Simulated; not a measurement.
# Optical spectrum of KTaO3, level by level

How far do the settings move the optical read-outs of KTaO3?

Main program and level: unnamed code; DFT, PBE, plane-wave PAW, default files, scalar-relativistic, independent-particle optical response without local fields.

In doubt: masses and optical values from hybrid runs of this build are listed as unsure, which bears on optical spectra.

**1. Starting point**

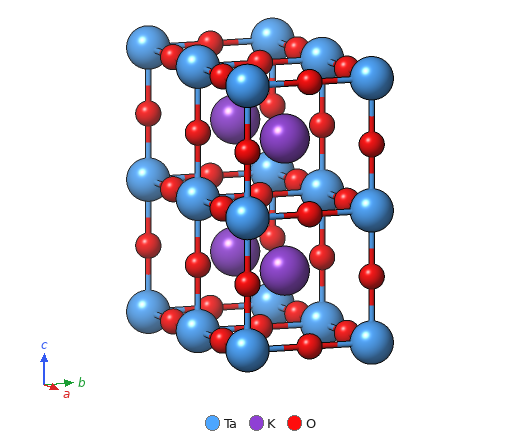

The starting structure, seen slightly off an axis (tantalum blue, potassium purple, oxygen red). 2×1×2 cells are drawn. Some periodic images of atoms are drawn too.

As a file:

```cif
data_structure
_symmetry_space_group_name_H-M 'P 1'
_symmetry_Int_Tables_number 1
_cell_length_a 3.9883
_cell_length_b 3.9883
_cell_length_c 3.9883
_cell_angle_alpha 90.000
_cell_angle_beta 90.000
_cell_angle_gamma 90.000
_cell_volume 63.44
loop_
_atom_site_label
_atom_site_type_symbol
_atom_site_fract_x
_atom_site_fract_y
_atom_site_fract_z
_atom_site_occupancy
Ta1 Ta 0.00000 0.00000 0.00000 1
K2 K 0.50000 0.50000 0.50000 1
O3 O 0.00000 0.00000 0.50000 1
O4 O 0.00000 0.50000 0.00000 1
O5 O 0.50000 0.00000 0.00000 1
```

**2. Spectrum**

With the density converged, the vertical transitions are summed over the zone.

File input.yaml:

```yaml
crystal:
  lattice:
    - [3.9883, 0.0, 0.0]
    - [0.0, 3.9883, 0.0]
    - [0.0, 0.0, 3.9883]
  atoms:
    - { symbol: Ta, position: [0.0, 0.0, 0.0] }
    - { symbol: K, position: [0.5, 0.5, 0.5] }
    - { symbol: O, position: [0.0, 0.0, 0.5] }
    - { symbol: O, position: [0.0, 0.5, 0.0] }
    - { symbol: O, position: [0.5, 0.0, 0.0] }
kpoints:
  mp_grid: { grid: [6, 6, 6] }
scf:
  occupations: { method: fixed }
hamiltonian:
  xc: pbe
  pseudopotentials: { kind: paw }
output:
  optics:
    e_range: [0, 20]
    de: 0.05
    sigma: 0.1
    nscf_kmesh: { grid: [6, 6, 6] }
    bands: { spectra_wanted_up_to: 20 }
```

The run is started by

```sh
$ dft run input.yaml --threads 4 --pin off --max-ram 8192MiB --backend cpu --events-out ev --progress --plain --runs-dir out
```

Numbers of over 12 decimals in the logs are rounded to 6 here.

What it wrote:

```text
[...]
Crystal: 5 atoms, lattice volume = 63.440 Å³
Basis set: ecut = 420 eV, 1237 PW (Γ)
Bands: 25, of which v1, the nominal top of the filled ones, is band 20 counted from 1 (19 counted from 0)
[...]
Space group: Pm-3m (ITA 221), of the structure as read, at distance tolerance 4.0e-5 Å
k-points: 20 of 216
[...]
preconditioner: auto → Resta (q_TF=auto, 2.526 Å⁻¹)  ε∞=4.7  [insulator: Δε(μ)=2.213 eV  Ē_g=13.247 eV  n_scr=18 (ndim 8)  ℏωp=25.5 eV  f_vac=0.012  ε∞_Penn≈4.7]
[...]
SCF 1 converged in 8 iterations: F = -13178.201155 eV  dr2 = 4.49e-13
[...]
SCF converged after 8 iterations
Free energy (F): -13178.201155 eV
[...]
Fermi energy:    8.789519 eV
[...]
(head of the table of spectra)
# eps_inf(xx yy zz) = 5.460832 5.460832 5.460832
# eps_inf_bands = all
# eps_inf_summed_bands(xx yy zz) = 5.396491 5.396491 5.396491
# eps_inf_completed(xx yy zz) = 5.460832 5.460832 5.460832
# k_sum = mesh_cells
# eps2_relative_error = 0.0020
# eps_inf_relative_error = 0.0040
# f_sum_n_eff(xx yy zz) = 28.159726 28.159726 28.159726 of n_electrons = 40.000000
# f_sum_n_eff_momentum_only(xx yy zz) = 25.968995 25.968995 25.968995
# n_bands = 54
# n_bands_set_by = photon_energy
# valid_up_to_ev = 30.185553
# evaluated_top_ev = 102.200000
# all_electron_strengths = true
# band_completion = completed
# lanczos_steps = 6
# wanted_up_to_ev = 20.000000
# change_inside_cells = 0.0011 (estimated)
```

Run time: 6.5 s. Hardware: 4 threads of Intel Xeon Platinum 8488C (Sapphire Rapids), shared host; peak memory 0.78 GiB.

Read-outs, printed or worked out from the files:

| Item | Value |
| --- | --- |
| electronic dielectric constant ε∞, mean over x, y and z (by symmetry where fewer were run) | 5.461 |
| absorption onset, first axis (α over 10⁴ cm⁻¹, or the direct gap if that lies higher) | 2.832 eV |
| main peak of Im epsilon, first axis | 6.103 eV |
| centre of weight of the strongest loss peak in the window | 6.725 eV |
| photocurrent from vertical transitions in a film 500 nm thick on a perfect mirror (two passes), AM1.5G, no front reflection, all carriers collected | 2.773 mA/cm² |
| least direct gap on the mesh | 2.832 eV |
| bands summed | 54 |
| spectra valid up to | 30.19 eV |
| program's estimate of the k-sum error in Im epsilon | 0.2 % |
| electrons in the f-sum | 28.16 |

The Im ε, any direction has structure finer than the step of the table below, so its rows give means over 2 eV, whole bins alone (the curve runs from 0 to 20 eV). Peaks (eV: height): 6.1: 7.10, 9.3: 5.89.

Im ε, any direction against photon energy; means over each step:

| photon energy (eV) | Im ε, any direction |
| --- | --- |
| 2 | 0.0604 |
| 4 | 4.61 |
| 6 | 4.26 |
| 8 | 1.91 |
| 10 | 4.38 |
| 12 | 2.21 |
| 14 | 1.77 |
| 16 | 1.26 |
| 18 | 1.19 |

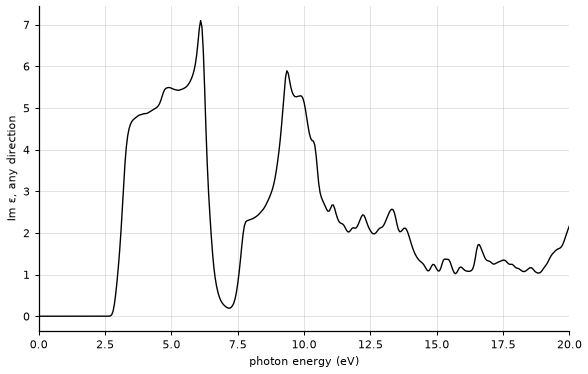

Im ε, any direction against photon energy.

**3. Base functional on a coarse mesh, 5×5×5**

A hybrid is affordable only on a coarse mesh and without interpolation, so the base functional is run as a yardstick in that way too.

input.yaml, the sections that differ from step 2:

```yaml
kpoints:
  mp_grid: { grid: [4, 4, 4] }
scf:
  occupations: { method: fixed }
  n_extra_bands: 18
output:
  optics:
    e_range: [0, 12]
    de: 0.05
    sigma: 0.2
    nscf_kmesh: { grid: [5, 5, 5] }
    kdotp_interpolation: "off"
    bands: scf
# crystal, hamiltonian: as in step 2
```

What it wrote:

```text
[...]
Crystal: 5 atoms, lattice volume = 63.440 Å³
Basis set: ecut = 420 eV, 1237 PW (Γ)
Bands: 38, of which v1, the nominal top of the filled ones, is band 20 counted from 1 (19 counted from 0)
[...]
k-points: 10 of 64
[...]
SCF 1 converged in 8 iterations: F = -13178.177820 eV  dr2 = 3.91e-12
[...]
SCF converged after 8 iterations
Free energy (F): -13178.177820 eV
[...]
Fermi energy:    8.795633 eV
[...]
(head of the table of spectra)
# eps_inf(xx yy zz) = 5.441536 5.441536 5.441536
# eps_inf_bands = summed_by_request
# eps_inf_summed_bands(xx yy zz) = 5.441536 5.441536 5.441536
# k_sum = mesh_points (output.optics.kdotp_interpolation: off)
# eps_inf_relative_error = 0.0609
# f_sum_n_eff(xx yy zz) = 23.222675 23.222675 23.222675 of n_electrons = 40.000000
# f_sum_n_eff_momentum_only(xx yy zz) = 22.090851 22.090851 22.090851
# n_bands = 38
# valid_up_to_ev = 16.542680
# evaluated_top_ev = 90.050000
# all_electron_strengths = true
```

It took 1.5 s on 4 threads; peak memory 0.37 GiB; 4 s of CPU time.

This step gave:

- electronic dielectric constant ε∞, mean over x, y and z (by symmetry where fewer were run): 5.442
- centre of weight of the strongest loss peak in the window: 6.734 eV
- least direct gap on the mesh: 2.816 eV
- bands summed: 38
- spectra valid up to: 16.54 eV
- electrons in the f-sum: 23.22

The sum runs over mesh points 0.32 Å⁻¹ apart with no interpolation, so peaks are partly noise of the mesh and static values carry its error.

The runs together. The Im ε by photon energy; read off at these points:

| photon energy (eV) | base run | base functional on a coarse mesh, 5×5×5 |
| --- | --- | --- |
| 2.0 | 0 | 0 |
| 3.0 | 1.19 | 6.34 |
| 4.0 | 4.86 | 0.786 |
| 4.7 | 5.38 | 16.0 |
| 5.0 | 5.47 | 7.50 |
| 6.0 | 6.57 | 8.23 |
| 7.0 | 0.254 | 0.206 |
| 8.0 | 2.33 | 1.40 |
| 9.0 | 3.70 | 3.93 |
| 9.4 | 5.83 | 4.96 |
| 10.0 | 5.13 | 2.97 |
| 11.0 | 2.59 | 1.77 |
| 12.0 | 2.15 | 3.22 |
| 13.0 | 2.18 | - |
| 13.3 | 2.57 | - |
| 14.0 | 1.82 | - |
| 15.0 | 1.13 | - |
| 16.0 | 1.13 | - |
| 16.6 | 1.72 | - |
| 17.0 | 1.32 | - |
| 18.0 | 1.16 | - |
| 19.0 | 1.13 | - |
| 20.0 | 2.17 | - |

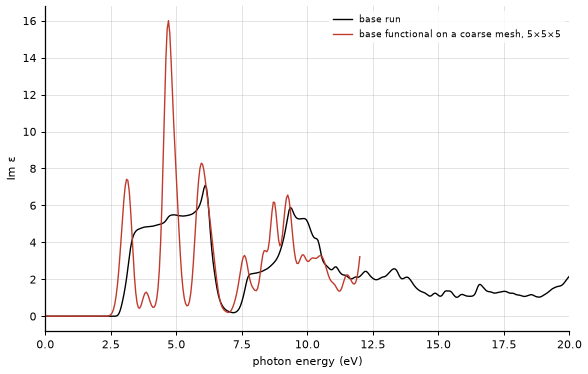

Im ε against photon energy.

ε∞ goes from 5.46 to 5.44, the least direct gap goes from 2.83 to 2.82 eV and the centre of weight of the strongest loss peak hardly moves (6.725 to 6.734 eV), in 23 % of the base run's time. The lines are 0.2 eV wide here and 0.1 eV there, which moves peaks by itself. This run lacks the estimate for the higher bands; the summed bands alone gave 5.40 in the other.

**4. Hybrid HSE06**

With a share of exact exchange the empty bands move up; the electron-hole attraction is still left out at this level.

This step: DFT, HSE06, plane-wave PAW, default files, scalar-relativistic, independent-particle optical response without local fields.

input.yaml: that of step 3 with these lines changed.

```diff
@@ -17,3 +17,3 @@
 hamiltonian:
-  xc: pbe
+  xc: hse06
   pseudopotentials: { kind: paw }
@@ -25,3 +25,2 @@
     nscf_kmesh: { grid: [5, 5, 5] }
-    kdotp_interpolation: "off"
     bands: scf
```

What it wrote:

```text
[...]
Crystal: 5 atoms, lattice volume = 63.440 Å³
Basis set: ecut = 420 eV, 1237 PW (Γ)
Bands: 38, of which v1, the nominal top of the filled ones, is band 20 counted from 1 (19 counted from 0)
[...]
k-points: 10 of 64
[...]
SCF 4 converged in 4 iterations: F = -13179.097600 eV  dr2 = 1.18e-12
[...]
Free energy (F): -13179.097600 eV
[...]
Fermi energy:    7.704529 eV
[...]
(head of the table of spectra)
# eps_inf(xx yy zz) = 4.067049 4.067049 4.067049
# eps_inf_bands = summed_by_request
# eps_inf_summed_bands(xx yy zz) = 4.067049 4.067049 4.067049
# k_sum = mesh_points (a hybrid's exchange is known at the k-points alone)
# f_sum_n_eff(xx yy zz) = 25.672398 25.672398 25.672398 of n_electrons = 40.000000
# f_sum_n_eff_momentum_only(xx yy zz) = 19.626291 19.626291 19.626291
# n_bands = 38
# valid_up_to_ev = 15.126539
# evaluated_top_ev = 95.200000
# all_electron_strengths = true
```

The job ended after 2.3 min (4 threads; peak memory 1.2 GiB).

Read-outs, printed or worked out from the files:

```
electronic dielectric constant ε∞, mean over x, y and z (by symmetry where fewer were run) : 4.067
centre of weight of the strongest loss peak in the window                                  : 8.392 eV
least direct gap on the mesh                                                               : 4.223 eV
spectra valid up to                                                                        : 15.13 eV
electrons in the f-sum                                                                     : 25.67
```

The sum runs over mesh points 0.32 Å⁻¹ apart with no interpolation, so peaks are partly noise of the mesh and static values carry its error.

The Im ε has structure finer than the step of the table below, so its rows give means over 0.5 eV, whole bins alone (the curve runs from 0 to 12 eV). Peaks (eV: height): yardstick 3.10: 7.42, 4.70: 16.0, 5.95: 8.29, 8.70: 6.18, 9.25: 6.56; hybrid HSE06 4.55: 4.72, 6.20: 12.8, 7.60: 6.74, 9.15: 2.94, 10.40: 5.22, 11.00: 5.61.

The runs together. Table of Im ε by photon energy; means over each step:

| photon energy (eV) | yardstick | hybrid HSE06 |
| --- | --- | --- |
| 2.0 | 2.5e-5 | 0 |
| 2.5 | 0.325 | 0 |
| 3.0 | 5.43 | 0 |
| 3.5 | 1.78 | 2.0e-4 |
| 4.0 | 0.873 | 0.460 |
| 4.5 | 8.78 | 3.76 |
| 5.0 | 7.76 | 0.875 |
| 5.5 | 1.72 | 0.612 |
| 6.0 | 7.22 | 6.93 |
| 6.5 | 2.64 | 6.94 |
| 7.0 | 0.377 | 0.779 |
| 7.5 | 2.43 | 5.22 |
| 8.0 | 1.79 | 4.29 |
| 8.5 | 4.29 | 0.501 |
| 9.0 | 5.06 | 1.88 |
| 9.5 | 4.14 | 1.36 |
| 10.0 | 3.14 | 2.70 |
| 10.5 | 3.08 | 3.71 |
| 11.0 | 1.77 | 4.42 |
| 11.5 | 1.93 | 2.99 |

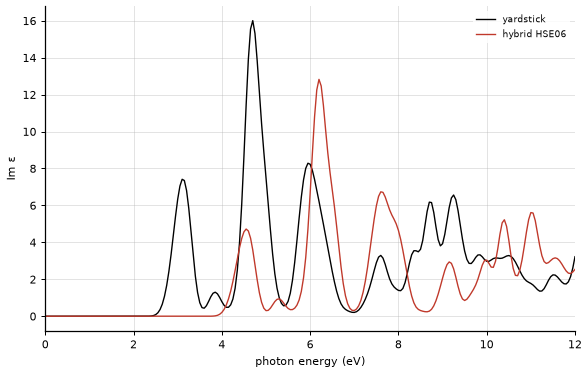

Im ε against photon energy.

Against “base functional on a coarse mesh, 5×5×5”: ε∞ goes from 5.44 to 4.07, the least direct gap goes from 2.82 to 4.22 eV and the centre of weight of the strongest loss peak goes from 6.73 to 8.39 eV, at 93 times that run's time.

**5. Functional LDA**

The cell stays as it is, so only the potential changes with the functional.

This step: DFT, LDA, plane-wave PAW, default files, scalar-relativistic, independent-particle optical response without local fields.

input.yaml: that of step 4 with these lines changed.

```diff
@@ -12,8 +12,7 @@
 kpoints:
-  mp_grid: { grid: [4, 4, 4] }
+  mp_grid: { grid: [6, 6, 6] }
 scf:
   occupations: { method: fixed }
-  n_extra_bands: 18
 hamiltonian:
-  xc: hse06
+  xc: lda
   pseudopotentials: { kind: paw }
@@ -21,6 +20,6 @@
   optics:
-    e_range: [0, 12]
+    e_range: [0, 20]
     de: 0.05
-    sigma: 0.2
-    nscf_kmesh: { grid: [5, 5, 5] }
-    bands: scf
+    sigma: 0.1
+    nscf_kmesh: { grid: [6, 6, 6] }
+    bands: { spectra_wanted_up_to: 20 }
```

What it wrote:

```text
[...]
Crystal: 5 atoms, lattice volume = 63.440 Å³
Basis set: ecut = 420 eV, 1237 PW (Γ)
Bands: 25, of which v1, the nominal top of the filled ones, is band 20 counted from 1 (19 counted from 0)
[...]
k-points: 20 of 216
[...]
SCF 1 converged in 9 iterations: F = -12850.992396 eV  dr2 = 2.22e-12
[...]
SCF converged after 9 iterations
Free energy (F): -12850.992396 eV
[...]
Fermi energy:    8.396833 eV
[...]
(head of the table of spectra)
# eps_inf(xx yy zz) = 5.691147 5.691147 5.691147
# eps_inf_bands = all
# eps_inf_summed_bands(xx yy zz) = 5.626848 5.626848 5.626848
# eps_inf_completed(xx yy zz) = 5.691147 5.691147 5.691147
# k_sum = mesh_cells
# eps2_relative_error = 0.0019
# eps_inf_relative_error = 0.0040
# f_sum_n_eff(xx yy zz) = 28.152786 28.152786 28.152786 of n_electrons = 40.000000
# f_sum_n_eff_momentum_only(xx yy zz) = 26.082672 26.082672 26.082672
# n_bands = 54
# n_bands_set_by = photon_energy
# valid_up_to_ev = 29.872095
# evaluated_top_ev = 101.850000
# all_electron_strengths = true
# band_completion = completed
# lanczos_steps = 6
# wanted_up_to_ev = 20.000000
# change_inside_cells = 0.0011 (estimated)
```

It took 6.4 s on 4 threads; peak memory 0.79 GiB.

Numbers from this step:

| Property | Result |
| --- | --- |
| electronic dielectric constant ε∞, mean over x, y and z (by symmetry where fewer were run) | 5.691 |
| absorption onset, first axis (α over 10⁴ cm⁻¹, or the direct gap if that lies higher) | 2.688 eV |
| main peak of Im epsilon, first axis | 6.018 eV |
| centre of weight of the strongest loss peak in the window | 6.656 eV |
| photocurrent from vertical transitions in a film 500 nm thick on a perfect mirror (two passes), AM1.5G, no front reflection, all carriers collected | 3.960 mA/cm² |
| least direct gap on the mesh | 2.688 eV |
| bands summed | 54 |
| spectra valid up to | 29.87 eV |
| program's estimate of the k-sum error in Im epsilon | 0.19 % |
| electrons in the f-sum | 28.15 |

The Im ε has structure finer than the step of the table below, so its rows give means over 2 eV, whole bins alone (the curve runs from 0 to 20 eV). Peaks (eV: height): base run 6.1: 7.10, 9.3: 5.89; functional LDA 6.0: 7.21, 9.3: 6.12.

The runs together. Im ε against photon energy; means over each step:

| photon energy (eV) | base run | functional LDA |
| --- | --- | --- |
| 2 | 0.0604 | 0.195 |
| 4 | 4.61 | 4.99 |
| 6 | 4.26 | 4.16 |
| 8 | 1.91 | 2.05 |
| 10 | 4.38 | 4.45 |
| 12 | 2.21 | 2.29 |
| 14 | 1.77 | 1.82 |
| 16 | 1.26 | 1.35 |
| 18 | 1.19 | 1.24 |

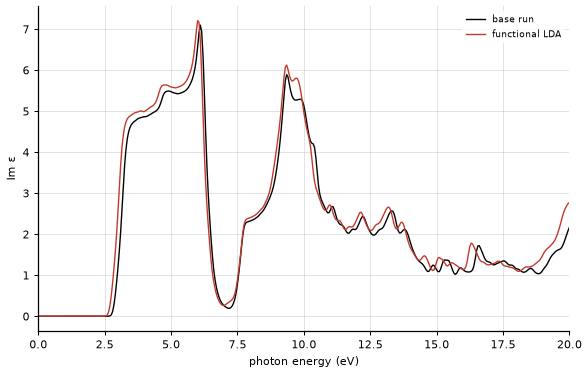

Im ε against photon energy.

ε∞ goes from 5.46 to 5.69, the least direct gap goes from 2.83 to 2.69 eV, the onset goes from 2.83 to 2.69 eV and the main peak goes from 6.10 to 6.02 eV, at about the same cost.

**6. Functional r2SCAN**

Against step 2, at the same geometry, the functional and the cutoff change.

One rung up from the GGA: a meta-GGA.

This step: DFT, r2SCAN, plane-wave PAW, default files, scalar-relativistic, independent-particle optical response without local fields.

input.yaml: that of step 5 with these lines changed.

```diff
@@ -16,3 +16,3 @@
 hamiltonian:
-  xc: lda
+  xc: r2scan
   pseudopotentials: { kind: paw }
```

Total energies of two functionals don't compare. The cutoff isn't typed and follows the default for these files.

What it wrote:

```text
[...]
Crystal: 5 atoms, lattice volume = 63.440 Å³
Basis set: ecut = 500 eV, 1575 PW (Γ), exchange–correlation on 120×120×120 points (64 copies of the dense FFT grid, shifted against one another)
Bands: 25, of which v1, the nominal top of the filled ones, is band 20 counted from 1 (19 counted from 0)
[...]
k-points: 20 of 216
[...]
SCF 1 converged in 9 iterations: F = -13199.385813 eV  dr2 = 2.93e-12
[...]
SCF converged after 9 iterations
Free energy (F): -13199.385813 eV
[...]
Fermi energy:    8.399205 eV
[...]
(head of the table of spectra)
# eps_inf(xx yy zz) = 4.898140 4.898140 4.898140
# eps_inf_bands = all
# eps_inf_summed_bands(xx yy zz) = 4.834817 4.834817 4.834817
# eps_inf_completed(xx yy zz) = 4.898140 4.898140 4.898140
# k_sum = mesh_cells
# eps2_relative_error = 0.0022
# eps_inf_relative_error = 0.0040
# f_sum_n_eff(xx yy zz) = 29.280814 29.280814 29.280814 of n_electrons = 40.000000
# f_sum_n_eff_momentum_only(xx yy zz) = 24.909661 24.909661 24.909661
# n_bands = 54
# n_bands_set_by = photon_energy
# valid_up_to_ev = 31.758222
# evaluated_top_ev = 105.700000
# all_electron_strengths = true
# band_completion = completed
# lanczos_steps = 7
# wanted_up_to_ev = 20.000000
# change_inside_cells = 0.0011 (estimated)
```

The job ended after 9.1 s (4 threads; peak memory 0.92 GiB; 34 s of CPU time).

Numbers from this step:

```
electronic dielectric constant ε∞, mean over x, y and z (by symmetry where fewer were run)                                                          : 4.898
absorption onset, first axis (α over 10⁴ cm⁻¹, or the direct gap if that lies higher)                                                               : 3.268 eV
main peak of Im epsilon, first axis                                                                                                                 : 6.530 eV
centre of weight of the strongest loss peak in the window                                                                                           : 7.145 eV
photocurrent from vertical transitions in a film 500 nm thick on a perfect mirror (two passes), AM1.5G, no front reflection, all carriers collected : 0.8589 mA/cm²
least direct gap on the mesh                                                                                                                        : 3.268 eV
spectra valid up to                                                                                                                                 : 31.76 eV
program's estimate of the k-sum error in Im epsilon                                                                                                 : 0.22 %
electrons in the f-sum                                                                                                                              : 29.28
```

[end of part 1 of 2]

[Logs are printed without paths, hosts, clocks, repeated set-up lines and the standing remarks that a program may print on its own settings, such as how far it seeks lower states.]

[Hosts, paths, dates, database ids (printed as entryN), source tags and the programs' standing remarks are cut or masked in the printed files.]
